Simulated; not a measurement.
# ε₂ of KBr by r²SCAN, LDA and PBE

KBr in the cubic space group Fm3̄m, a = 6.600 Å. The same cell was run with r²SCAN, LDA and PBE on 8 × 8 × 8 k-points, from independent transitions between the bands. The plot shows ε₂.

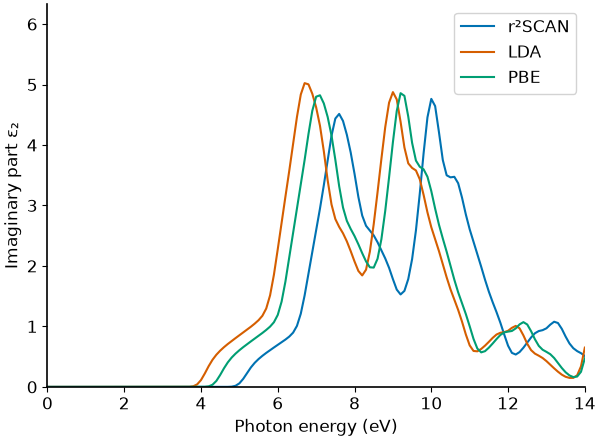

| functional | smallest vertical gap (eV) | ε∞ | one peak of ε₂ (eV) |
| --- | --- | --- | --- |
| r²SCAN | 5.08 | 2.64 | 10.0 |
| LDA | 4.03 | 2.95 | 9.0 |
| PBE | 4.44 | 2.82 | 9.2 |

r²SCAN opens the widest vertical gap, 5.08 eV, 1.05 eV more than LDA, and has the lowest ε∞. Small bumps can be left over from the k-mesh. The attraction between electron and hole is left out; with a gap this wide it binds excitons that shape the first part of a measured spectrum. Local fields are left out. All of these functionals as a rule give too small a gap.

Unless a measurement is named, the values are calculated.

What the underlying runs cost (SCF and optical response, KBr, 2 atoms, k-mesh 6×6×6, dense mesh 8×8×8), all on 2 threads of Intel Xeon Platinum 8375C at 2.90GHz (Ice Lake), shared host:

| level | cutoff | wall time |
| --- | --- | --- |
| PBE | 420 eV | 11 s |
| LDA | 420 eV | 9 s |
| r2SCAN | 500 eV | 17 s |
